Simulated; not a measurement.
## Charge state 0 of B_i (4-fold void) in BP (F-43m)

One charge state (0) of a self-interstitial in BP (F-43m), run in a cell of 54 host atoms with 1 B put in.

Method: plane-wave PAW DFT, r2SCAN; relaxation and single points of a defect supercell.

## Step 1: The starting structure

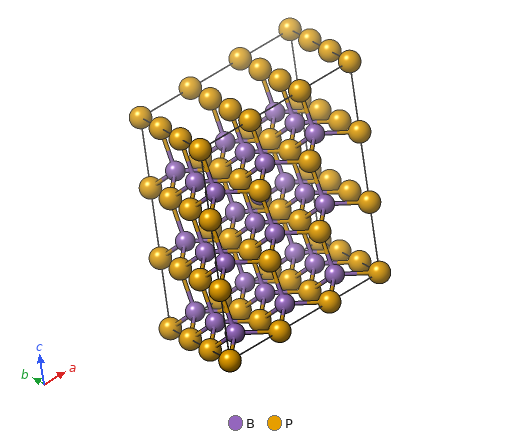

The cell as given, slightly off an axis (boron purple, phosphorus orange). Bonds to atoms that aren't drawn are left out. Some periodic images of atoms are drawn too.

The cell holds 55 atoms: 28 B and 27 P. Cell: a = 9.623 Å, b = 9.623 Å, c = 9.623 Å, α = 60.0°, β = 60.0°, γ = 60.0°. It derives from BP (space group F-43m). Nearest the centre at fractional (0.750, 0.083, 0.750): B55 at 0.00 Å, B41 at 1.96 Å, B37 at 1.96 Å, B5 at 1.96 Å, B47 at 1.96 Å, P36 at 2.27 Å, P52 at 2.27 Å, P22 at 2.27 Å.

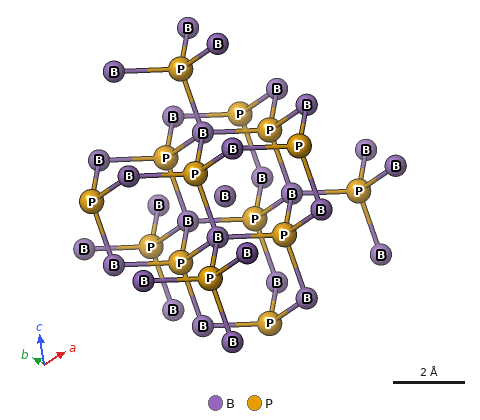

The atoms within 5 Å of the centre.

As a file:

```xyz
55
Lattice="0.0000 6.8048 6.8048 6.8048 0.0000 6.8048 6.8048 6.8048 0.0000" Properties=species:S:1:pos:R:3 pbc="T T T"
B     0.0000    0.0000    0.0000
P     3.4024    3.4024    3.4024
B     2.2683    2.2683    0.0000
P     5.6707    5.6707    3.4024
B     4.5365    4.5365    0.0000
P     7.9389    7.9389    3.4024
B     2.2683    0.0000    2.2683
P     5.6707    3.4024    5.6707
B     4.5365    2.2683    2.2683
P     7.9389    5.6707    5.6707
B     6.8048    4.5365    2.2683
P    10.2072    7.9389    5.6707
B     4.5365    0.0000    4.5365
P     7.9389    3.4024    7.9389
B     6.8048    2.2683    4.5365
P    10.2072    5.6707    7.9389
B     9.0731    4.5365    4.5365
P    12.4755    7.9389    7.9389
B     0.0000    2.2683    2.2683
P     3.4024    5.6707    5.6707
B     2.2683    4.5365    2.2683
P     5.6707    7.9389    5.6707
B     4.5365    6.8048    2.2683
P     7.9389   10.2072    5.6707
B     2.2683    2.2683    4.5365
P     5.6707    5.6707    7.9389
B     4.5365    4.5365    4.5365
P     7.9389    7.9389    7.9389
B     6.8048    6.8048    4.5365
P    10.2072   10.2072    7.9389
B     4.5365    2.2683    6.8048
P     7.9389    5.6707   10.2072
B     6.8048    4.5365    6.8048
P    10.2072    7.9389   10.2072
B     9.0731    6.8048    6.8048
P    12.4755   10.2072   10.2072
B     0.0000    4.5365    4.5365
P     3.4024    7.9389    7.9389
B     2.2683    6.8048    4.5365
P     5.6707   10.2072    7.9389
B     4.5365    9.0731    4.5365
P     7.9389   12.4755    7.9389
B     2.2683    4.5365    6.8048
P     5.6707    7.9389   10.2072
B     4.5365    6.8048    6.8048
P     7.9389   10.2072   10.2072
B     6.8048    9.0731    6.8048
P    10.2072   12.4755   10.2072
B     4.5365    4.5365    9.0731
P     7.9389    7.9389   12.4755
B     6.8048    6.8048    9.0731
P    10.2072   10.2072   12.4755
B     9.0731    9.0731    9.0731
P    12.4755   12.4755   12.4755
B     5.6707   10.2072    5.6707
```

The host's dielectric constants go in as inputs: 9.31 for the electrons alone, 9.42 with the ions, computed on the host (DFPT, PBEsol, on the r2SCAN cell), and a cell off the functional's own equilibrium shifts the ionic part.

The cell's shortest repeat is 9.6 Å.

Spin is on, and the cell's moment is fixed at 1 μB.

## Step 2: Relaxation, r2SCAN

Each atom starts 0.05 Å or so off its site in a random direction: a symmetric start keeps its symmetry, and would miss off-centre moves and Jahn–Teller distortions. Forces are taken on a 2×2×2 shifted mesh. The electron count is odd, so at least one spin is unpaired; this run locks the moment at 1 μB.

Contents of q0_M1.relax/input.yaml:

```yaml
crystal:
  lattice:
    - [0.0, 2.26826757, 2.26826757]
    - [2.26826757, 0.0, 2.26826757]
    - [2.26826757, 2.26826757, 0.0]
  atoms:
    - { symbol: B, position: [0.0, 0.0, 0.0] }
    - { symbol: P, position: [0.75, 0.75, 0.75] }
  supercell: [3, 3, 3]
  defects: [{ interstitial: { symbol: B, position: [0.75, 0.083333, 0.75] } }]
basis:
  ecutwfc: 500
  xc_grid: 2
hamiltonian:
  xc: r2scan
kpoints:
  mp_grid: { grid: [2, 2, 2], shift: [0.5, 0.5, 0.5] }
magnetization:
  spin_polarized: true
  initial_magnetization: 1
  spin_locking: { lock_magnetization: hard }
scf:
  occupations: { method: fixed }
  max_iter: 100
output:
  forces: true
  charged_corrections: { epsilon: 9.31, static_epsilon: 9.42 }
relax:
  f_tol: 0.02
  max_steps: 80
  random_displacement: { amplitude: 0.05, seed: 4972 }
checkpoint:
  write: "../q0_M1.relax.run"
  compress: false
  write_wavefunctions: true
  write_every: 100000
```

Run with:

```
> dft run input.yaml --threads 4 --pin off --max-ram 7536MiB --backend cpu --events-out ev --progress --plain --runs-dir out
```

Numbers of over 12 decimals in the logs are rounded to 6 here.

Log:

```text
[... repeated set-up lines and file paths are left out, and long positions are rounded to six places ...]
Warning: This run holds its total moment fixed (magnetization.spin_locking.lock_magnetization: hard) and mixes its density by anderson or broyden (scf.mixing.algorithm, typed or taken by auto). [...]
Engine: dft, aarch64-unknown-linux-gnu
Pseudopotentials: kind: paw
Pseudopotential: B, paw, valence charge 3, recommended cutoff 500 eV (meta_gga), B.paw
Pseudopotential: P, paw, valence charge 5, recommended cutoff 500 eV (meta_gga), P.paw
Functional definition: r2SCAN
  parameter k0 = 0.174
  parameter k1 = 0.065
  parameter a1 = 4.9479
  exchange = r2scan_x(k0 = k0, k1 = k1, a1 = a1)
  correlation = r2scan_c
Crystal: 55 atoms, lattice volume = 630.197 Å³
Basis set: ecut = 500 eV, 16049 PW (Γ), exchange–correlation on 144×144×144 points (8 copies of the dense FFT grid, shifted against one another)
Bands: 165, of which v1, the nominal top of the filled ones, is band 110 counted from 1 (109 counted from 0)
Symmetry: 1 space group operations
k-points: 4 of 8 (time reversal used)
Non-local potential: B, projectors of the file, l = 0: 2, l = 1: 2, l = 2: 1
Non-local potential: P, projectors of the file, l = 0: 2, l = 1: 2, l = 2: 2
PAW form: soft (Blöchl's): semilocal exchange-correlation on the pseudo side does not see the compensation charge
PAW frozen core: B, regenerated for the run's functional (the file was generated under x = pbe(κ = 0.804, μ = 0.219515), c = pbe(β = 0.066725))
PAW frozen core: P, regenerated for the run's functional (the file was generated under x = pbe(κ = 0.804, μ = 0.219515), c = pbe(β = 0.066725))
PAW one-centre angular grid: B, 302 points (default); XC on 160 Gauss nodes
PAW one-centre angular grid: P, 302 points (default); XC on 160 Gauss nodes
Initial density: superposition of atomic densities (chi_scale 0.1, normalization cell)
Starting moments: Σ|m| = 1 μB on 55 of 55 sites
Initial wavefunctions: pseudopotential atomic-orbital guess
Functional: x = r2scan, c = r2scan; τ floored in thin density (d = 2e-4 eV/Å³)
SCF iter   1: F=—  HF=-24907.997293 eV  |F-HF|=—  |Δ(HF+E_count)|=         —  Δρ=4.26e-2 (↑4.22e-2 ↓4.26e-2)  dr2=4.77e1  dr2_τ=1.39e0  dr2_m=5.58e-3  M=1.000 μB ∫|m|=1.000 μB  β_m=1.20  ethr=3.10e-3  ⟨swp⟩=5.0  Hψ=4687  notcnv=0  defer=407
preconditioner: auto → Resta (q_TF=auto, 2.288 Å⁻¹)  ε∞=4.5  [insulator: Δε(μ)=0.076 eV  Ē_g=11.647 eV  n_scr=136 (ndim 8)  ℏωp=21.9 eV  f_vac=0.000  ε∞_Penn≈4.5]
spin=Collinear: Resta preconditioning applied to the charge; magnetization (m = ρ↑ − ρ↓) channel mixes plain (no charge-response kernel on spin).
SCF iter   2: F=—  HF=-24901.190720 eV  |F-HF|=—  |Δ(HF+E_count)|=    6.81e0  Δρ=2.93e-2 (↑2.93e-2 ↓2.93e-2)  dr2=2.16e1  dr2_τ=3.80e-2  dr2_m=3.79e-4  M=1.000 μB ∫|m|=1.018 μB  β_m=1.20  ethr=3.10e-3  ⟨swp⟩=2.0  Hψ=2044  notcnv=0  defer=417  κ⁻¹=1.0e0(r=1)
SCF iter   3: F=—  HF=-24897.776150 eV  |F-HF|=—  |Δ(HF+E_count)|=    3.41e0  Δρ=1.00e-2 (↑1.00e-2 ↓1.00e-2)  dr2=2.29e0  dr2_τ=9.27e-3  dr2_m=3.15e-4  M=1.000 μB ∫|m|=1.052 μB  β_m=1.20  ethr=3.10e-3  ⟨swp⟩=2.0  Hψ=1850  notcnv=0  defer=401  κ⁻¹=5.7e-2(r=2)
SCF iter   4: F=—  HF=-24897.734250 eV  |F-HF|=—  |Δ(HF+E_count)|=   4.19e-2  Δρ=5.12e-3 (↑5.12e-3 ↓5.10e-3)  dr2=6.58e-1  dr2_τ=1.77e-3  dr2_m=1.86e-4  M=1.000 μB ∫|m|=1.038 μB  β_m=1.20  ethr=1.05e-3  ⟨swp⟩=2.8  Hψ=1537  notcnv=0  defer=427  κ⁻¹=7.0e-3(r=3)
SCF iter   5: F=—  HF=-24897.703366 eV  |F-HF|=—  |Δ(HF+E_count)|=   3.09e-2  Δρ=1.02e-3 (↑1.02e-3 ↓9.50e-4)  dr2=1.43e-2  dr2_τ=4.96e-4  dr2_m=1.27e-4  M=1.000 μB ∫|m|=1.028 μB  β_m=1.20  ethr=3.00e-4  ⟨swp⟩=2.5  Hψ=1712  notcnv=0  defer=428  κ⁻¹=9.5e-5(r=4)
SCF iter   6: F=—  HF=-24897.707049 eV  |F-HF|=—  |Δ(HF+E_count)|=   3.68e-3  Δρ=6.15e-4 (↑5.72e-4 ↓6.15e-4)  dr2=4.63e-3  dr2_τ=1.65e-4  dr2_m=2.22e-5  M=1.000 μB ∫|m|=1.036 μB  β_m=1.20  ethr=6.52e-6  ⟨swp⟩=3.0  Hψ=2123  notcnv=0  defer=428  κ⁻¹=4.3e-5(r=5)
SCF iter   7: F=—  HF=-24897.708723 eV  |F-HF|=—  |Δ(HF+E_count)|=   1.67e-3  Δρ=2.91e-4 (↑2.80e-4 ↓2.91e-4)  dr2=1.10e-3  dr2_τ=2.63e-5  dr2_m=8.18e-6  M=1.000 μB ∫|m|=1.033 μB  β_m=1.20  ethr=2.11e-6  ⟨swp⟩=3.0  Hψ=1965  notcnv=0  defer=428  κ⁻¹=2.3e-5(r=6)
SCF iter   8: F=—  HF=-24897.709439 eV  |F-HF|=—  |Δ(HF+E_count)|=   7.16e-4  Δρ=7.64e-5 (↑7.64e-5 ↓6.43e-5)  dr2=8.21e-5  dr2_τ=1.02e-6  dr2_m=2.36e-6  M=1.000 μB ∫|m|=1.031 μB  β_m=1.20  ethr=5.03e-7  ⟨swp⟩=2.0  Hψ=1805  notcnv=0  defer=428  κ⁻¹=3.8e-6(r=7)
SCF iter   9: F=—  HF=-24897.709475 eV  |F-HF|=—  |Δ(HF+E_count)|=   3.61e-5  Δρ=3.26e-5 (↑3.26e-5 ↓3.07e-5)  dr2=2.18e-5  dr2_τ=2.65e-7  dr2_m=1.88e-7  M=1.000 μB ∫|m|=1.031 μB  β_m=1.20  ethr=3.75e-8  ⟨swp⟩=3.0  Hψ=1813  notcnv=0  defer=428  κ⁻¹=6.2e-7(r=8)
SCF iter  10: F=—  HF=-24897.709464 eV  |F-HF|=—  |Δ(HF+E_count)|=   1.12e-5  Δρ=1.53e-5 (↑1.24e-5 ↓1.53e-5)  dr2=3.13e-6  dr2_τ=6.07e-8  dr2_m=1.11e-7  M=1.000 μB ∫|m|=1.032 μB  β_m=1.20  ethr=4.57e-9  ⟨swp⟩=5.0  Hψ=3520  notcnv=0  κ⁻¹=1.9e-7(r=8)
SCF iter  11: F=—  HF=-24897.709462 eV  |F-HF|=—  |Δ(HF+E_count)|=   1.35e-6  Δρ=6.96e-6 (↑5.10e-6 ↓6.96e-6)  dr2=6.20e-7  dr2_τ=1.28e-8  dr2_m=4.24e-8  M=1.000 μB ∫|m|=1.031 μB  β_m=1.20  ethr=1.43e-9  ⟨swp⟩=4.0  Hψ=3114  notcnv=0  κ⁻¹=4.5e-7(r=8)
SCF iter  12: F=-24897.709463 eV  HF=-24897.709463 eV  |F-HF|=1.23e-7  |Δ(HF+E_count)|=   3.41e-7  Δρ=3.16e-6 (↑3.16e-6 ↓2.62e-6)  dr2=1.71e-7  dr2_τ=6.16e-9  dr2_m=1.31e-8  M=1.000 μB ∫|m|=1.031 μB  ethr=2.83e-10  ⟨swp⟩=4.0  Hψ=3115  notcnv=0
SCF 1 converged in 12 iterations: F = -24897.709463 eV  dr2 = 1.71e-7
  greatest PAW one-centre occupation: 0.781 electrons in one spin orbital (limit 2), on the P atom at site 35 (counted from 0), in its partial waves of l = 0
relax step   1: F+E_penalty+E_count = -24897.70946271 eV  Δ(F+E_penalty+E_count) = +0.000e0 eV  max|allowed force component| = 2.100e0 eV/Å  Δτ_max = 0.0000 Å  (12 SCF iters, dr2 threshold 1.00e-5 eV, accepted)
[... the SCF cycles and remarks between the steps are left out from here to the last step ...]
relax step   2: F+E_penalty+E_count = -24899.11901526 eV  Δ(F+E_penalty+E_count) = -1.410e0 eV  max|allowed force component| = 1.126e0 eV/Å  Δτ_max = 0.0770 Å  (8 SCF iters, dr2 threshold 1.00e-4 eV, accepted)
relax step   3: F+E_penalty+E_count = -24899.60895458 eV  Δ(F+E_penalty+E_count) = -4.899e-1 eV  max|allowed force component| = 4.912e-1 eV/Å  Δτ_max = 0.2000 Å  (8 SCF iters, dr2 threshold 7.93e-5 eV, accepted)
[...]
relax step  10: F+E_penalty+E_count = -24900.40945989 eV  Δ(F+E_penalty+E_count) = -1.418e-3 eV  max|allowed force component| = 2.504e-2 eV/Å  Δτ_max = 0.0119 Å  (8 SCF iters, dr2 threshold 9.89e-7 eV, accepted)
SCF iter   1: F=—  HF=-24900.409834 eV  |F-HF|=—  |Δ(HF+E_count)|=         —  Δρ=1.04e-4 (↑9.85e-5 ↓1.04e-4)  dr2=2.77e-4  dr2_τ=2.16e-5  dr2_m=2.14e-6  M=1.000 μB ∫|m|=1.094 μB  β_m=1.20  ethr=1.10e-6  ⟨swp⟩=5.0  Hψ=2641  notcnv=0  defer=427
SCF iter   2: F=—  HF=-24900.409831 eV  |F-HF|=—  |Δ(HF+E_count)|=   2.95e-6  Δρ=7.23e-5 (↑7.04e-5 ↓7.23e-5)  dr2=1.30e-4  dr2_τ=2.07e-7  dr2_m=1.72e-7  M=1.000 μB ∫|m|=1.094 μB  β_m=1.20  ethr=1.27e-7  ⟨swp⟩=2.0  Hψ=1733  notcnv=0  defer=427  κ⁻¹=1.0e0(r=1)
SCF iter   3: F=—  HF=-24900.409796 eV  |F-HF|=—  |Δ(HF+E_count)|=   3.53e-5  Δρ=2.83e-5 (↑2.82e-5 ↓2.83e-5)  dr2=1.65e-5  dr2_τ=3.61e-8  dr2_m=3.20e-8  M=1.000 μB ∫|m|=1.094 μB  β_m=1.20  ethr=5.93e-8  ⟨swp⟩=2.5  Hψ=1806  notcnv=0  defer=421  κ⁻¹=1.4e-1(r=2)
SCF iter   4: F=—  HF=-24900.409588 eV  |F-HF|=—  |Δ(HF+E_count)|=   2.08e-4  Δρ=9.94e-6 (↑8.82e-6 ↓9.94e-6)  dr2=1.70e-6  dr2_τ=4.13e-9  dr2_m=2.46e-8  M=1.000 μB ∫|m|=1.094 μB  β_m=1.20  ethr=7.53e-9  ⟨swp⟩=3.0  Hψ=1828  notcnv=0  defer=421  κ⁻¹=4.3e-3(r=3)
SCF iter   5: F=—  HF=-24900.409588 eV  |F-HF|=—  |Δ(HF+E_count)|=   2.61e-7  Δρ=3.86e-6 (↑3.86e-6 ↓3.27e-6)  dr2=2.04e-7  dr2_τ=8.51e-10  dr2_m=5.47e-9  M=1.000 μB ∫|m|=1.094 μB  β_m=1.20  ethr=7.76e-10  ⟨swp⟩=3.0  Hψ=1832  notcnv=0  defer=421  κ⁻¹=5.5e-4(r=4)
SCF iter   6: F=—  HF=-24900.409588 eV  |F-HF|=—  |Δ(HF+E_count)|=   6.34e-8  Δρ=1.90e-6 (↑1.90e-6 ↓1.63e-6)  dr2=5.30e-8  dr2_τ=2.06e-10  dr2_m=9.59e-10  M=1.000 μB ∫|m|=1.094 μB  β_m=1.20  ethr=4.57e-11  ⟨swp⟩=5.0  Hψ=3367  notcnv=0  κ⁻¹=2.5e-4(r=5)
SCF iter   7: F=—  HF=-24900.409588 eV  |F-HF|=—  |Δ(HF+E_count)|=   1.74e-8  Δρ=7.37e-7 (↑7.03e-7 ↓7.37e-7)  dr2=9.85e-9  dr2_τ=5.49e-11  dr2_m=2.38e-10  M=1.000 μB ∫|m|=1.094 μB  β_m=1.20  ethr=2.42e-11  ⟨swp⟩=4.1  Hψ=3117  notcnv=0  κ⁻¹=5.8e-5(r=6)
SCF iter   8: F=-24900.409588 eV  HF=-24900.409588 eV  |F-HF|=4.47e-10  |Δ(HF+E_count)|=   4.47e-9  Δρ=3.06e-7 (↑2.94e-7 ↓3.06e-7)  dr2=1.90e-9  dr2_τ=1.45e-11  dr2_m=3.77e-11  M=1.000 μB ∫|m|=1.094 μB  ethr=4.50e-12  ⟨swp⟩=4.0  Hψ=2663  notcnv=0
SCF 11 converged in 8 iterations: F = -24900.409588 eV  dr2 = 1.90e-9
relax step  11: F+E_penalty+E_count = -24900.40958808 eV  Δ(F+E_penalty+E_count) = -1.282e-4 eV  max|allowed force component| = 3.633e-3 eV/Å  Δτ_max = 0.0048 Å  (8 SCF iters, accepted)
NSCF: frozen V_eff on 4 k-points
the band table was solved once a step of the walk had ended and its energy, with any forces and stress, was formed, with the checks that follow a solve (7499 applications of the Hamiltonian). They found nothing against the state; [...]
iter 1 solved again at ethr=1.00e-12 eV; its pass at ethr=3.10e-3 eV (dr2=1.90e-9 eV) is discarded
SCF iter   1: F=—  HF=-24900.409588 eV  |F-HF|=—  |Δ(HF+E_count)|=         —  Δρ=3.06e-7 (↑2.94e-7 ↓3.06e-7)  dr2=1.89e-9  dr2_τ=1.45e-11  dr2_m=3.71e-11  M=1.000 μB ∫|m|=1.094 μB  β_m=1.20  ethr=1.00e-12  ⟨swp⟩=2.0  Hψ=4508  notcnv=0
SCF iter   2: F=-24900.409588 eV  HF=-24900.409588 eV  |F-HF|=3.46e-10  |Δ(HF+E_count)|=  4.22e-10  Δρ=2.24e-7 (↑2.17e-7 ↓2.24e-7)  dr2=1.04e-9  dr2_τ=4.77e-12  dr2_m=4.97e-12  M=1.000 μB ∫|m|=1.094 μB  ethr=1.00e-12  ⟨swp⟩=2.5  Hψ=2232  notcnv=0
SCF 12 converged in 2 iterations: F = -24900.409588 eV  dr2 = 1.04e-9
NSCF: frozen V_eff on 4 k-points
the band table was solved once a step of the walk had ended and its energy, with any forces and stress, was formed, with the checks that follow a solve (4688 applications of the Hamiltonian). They found nothing against the state; [...]
SCF converged after 2 iterations
Stability not checked: this state was not tested for a lower state beside it, because the mixer in use, unlike msr1, does not test its closes by its own steps (another_mixer; see scf.mixing.algorithm and scf.lower_state_search)
Magnetization: 1.0000 μB (110.0000 up, 109.0000 down)
Absolute magnetization: 1.0979 μB (∫|ρ↑−ρ↓|, with the PAW one-centre terms)
Spin contamination: 0.0059 ħ² per cell (⟨S²⟩ above its minimum at these occupations)
Per-site moments (μB) at R_I (Å): [(0.00409188, 0.796590), (0.00496522, 0.808119), (0.00171976, 0.804722), [... 52 left out ...]
Free energy (F): -24900.409588 eV
Harris-Foulkes:  -24900.409588 eV  (|F-HF|=3.46e-10)
Internal energy: -24900.409588 eV  (E = F + TS)
E sigma→0 (E₀):  -24900.409588 eV
Fermi energy:    10.460830 (↑ 10.622304, ↓ 9.961512) eV
--- Per-component energies (eV) ---
  E_band       = 548.909348
  E_kinetic    = 3339.732824
  E_local      = -1830.410929  (includes V_loc(G=0)·N_el)
  E_nonlocal   = 1203.625785
  E_hartree    = 477.681140
  E_xc         = -2493.777349
  E_vxc        = -2965.724514  (∫ρ·V_xc dr)
  E_paw        = -17787.424128  (= ΣΔE_a)
  E_vpaw       = -289.479510  (= ΣTr[D̂ρ^β])
  E_aug_tail   = -0.000028  (compensation charges beyond the density's cutoff)
  E_vtau       = 135.803437  (kinetic-family band-sum trace: ∫τ·v_τ [+ j·A + Jᵃ·Aᵃ] dr)
  E_ewald      = -7806.867786
  E_core_change = -2.969116  (= ΣΔE_core)
  E_smearing   = -0.000000  (= −TS)
  E_closure    = -0.000000  (closes the sum)
  Σ components = -24900.409588   (vs F -24900.409588, Δ=0.00e0)
--- Forces (eV/Å), atoms counted from 1 ---
  atom   1  B      0.00052866     0.00067749     0.00052758
  atom   2  P     -0.00001417    -0.00050481     0.00012307
  [... 2 atoms left out ...]
  atom   5  B     -0.00165718    -0.00060425    -0.00083887
  [... 16 atoms left out ...]
  atom  22  P     -0.00064237     0.00038964    -0.00038531
  [... 1 atom left out ...]
  atom  24  P      0.00324210    -0.00278481    -0.00196178
  [... 11 atoms left out ...]
  atom  36  P     -0.00088603     0.00040454     0.00204999
  atom  37  B     -0.00095763    -0.00028485    -0.00072620
  [... 3 atoms left out ...]
  atom  41  B     -0.00059669    -0.00110860    -0.00037239
  [... 5 atoms left out ...]
  atom  47  B     -0.00009020     0.00042450     0.00072489
  [... 4 atoms left out ...]
  atom  52  P      0.00242459     0.00042084    -0.00050683
  [... 1 atom left out ...]
  atom  54  P     -0.00047166     0.00361570    -0.00069381
  atom  55  B      0.00039308     0.00028677     0.00057215
  max |Σ_I F_I| component: 2.43e-3 eV/Å
--- Band table (eV; the first three rows and the last of 8) ---
  k-point 0 ↑: bands = ["-7.1409", "-6.1372", "-5.4876", "-5.2639", [... 157 left out ...] "15.7805", "16.5555", "16.6854", "16.6855"]
  k-point 1 ↑: bands = ["-6.9452", "-6.3093", "-5.8976", "-5.5807", [... 157 left out ...] "15.8077", "15.8633", "15.9009", "15.9763"]
  [... further k-points left out ...]
--- Relaxed structure (11 steps of the walk, 10 accepted, 0 SCFs on fresh bases) ---
  F+E_penalty+E_count = -24900.40958808 eV   max|allowed force component| = 3.633e-3 eV/Å
  atoms:
    - { symbol: B, position: [0.002560, -0.001415, 0.003326] }
    - { symbol: P, position: [0.249368, 0.248911, 0.250128] }
    [... 2 atoms left out ...]
    - { symbol: B, position: [-0.007374, -0.001769, 0.666099] }
    [... 16 atoms left out ...]
    - { symbol: P, position: [0.580646, 0.247801, 0.581411] }
    [... 1 atom left out ...]
    - { symbol: P, position: [0.581325, 0.254784, 0.922663] }
    [... 11 atoms left out ...]
    - { symbol: P, position: [0.580640, 0.913553, 0.915671] }
    - { symbol: B, position: [0.665330, -0.001773, -0.006607] }
    [... 3 atoms left out ...]
    - { symbol: B, position: [0.664703, -0.002402, 0.665467] }
    [... 5 atoms left out ...]
    - { symbol: B, position: [0.665320, 0.325521, 0.666088] }
    [... 4 atoms left out ...]
    - { symbol: P, position: [0.914908, 0.913551, 0.581405] }
    [... 1 atom left out ...]
    - { symbol: P, position: [0.921882, 0.914189, 0.922645] }
    - { symbol: B, position: [0.789524, 0.122469, 0.790290] }
```

Run time: 9.9 min. Hardware: 4 threads of Arm Neoverse V2, shared host; peak memory 3.6 GiB; 39 min of CPU time.

[end of part 1 of 2]

[Logs are printed without paths, hosts, clocks, repeated set-up lines and the standing remarks that a program may print on its own settings, such as how far it seeks lower states.]

[Hosts, paths, dates, database ids (printed as entryN), source tags and the programs' standing remarks are cut or masked in the printed files.]

[A defect's name tells the site on which it was built; relaxed atoms can leave that site.]

[For some hosts the program warned that the k-mesh of the response run may be too coarse for force constants and the static dielectric constant; such warnings are not shown here.]
